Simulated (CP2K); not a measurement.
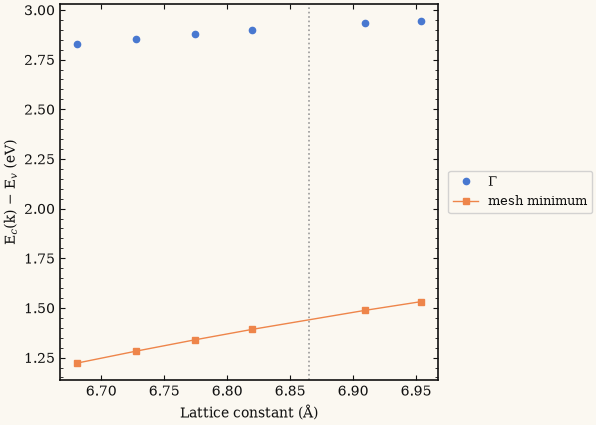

Lowest conduction level at Γ, counted from the valence-band top at Γ, and the lowest one over the whole k mesh (the mesh minimum, which lies off that point). One run is left out (dotted line).

System: rocksalt BaTe, space group Fm-3m, 2 atoms in the cell. The cell is scaled uniformly. CP2K; PBE, GTH-PBE potentials, TZVP-MOLOPT-PBE-GTH basis, no spin polarisation, no spin-orbit coupling, 7×7×7 k mesh, Fermi-Dirac smearing of 0.05 eV.

```csv
cell,Γ (eV),mesh minimum (eV)
a = 6.681 Å,2.83,1.22
a = 6.728 Å,2.85,1.28
a = 6.774 Å,2.88,1.34
a = 6.820 Å,2.90,1.39
a = 6.910 Å,2.93,1.49
a = 6.954 Å,2.95,1.53
```

Question: Estimate the values at a = 6.865 Å.

Answer: Fits through the other points against the logarithm of the volume give 2.91 eV at Γ (a straight line) and 1.44 eV at the mesh minimum (a straight line). The run itself gives 2.92 and 1.44 eV, within 0.01 eV of the estimates.

Question: What are the deformation potentials dE/d ln V?

Answer: Straight lines against ln V have slopes of +1.0 eV at Γ and +2.6 eV at the mesh minimum.

The basis of atomic orbitals isn't converged, which shifts gaps and empty levels. Spin-orbit coupling is left out, which matters for Te.

Run times: 7 timed runs behind this (PBE single point; inputs of 2 atoms) took 48 to 73 s of wall time each (median 65 s), on one thread of Arm Neoverse V1. Launch command of the longest: `OMP_NUM_THREADS=1 cp2k.psmp -i bate_eos.inp -o bate_eos.out`. The hosts were shared, so the times are rough.
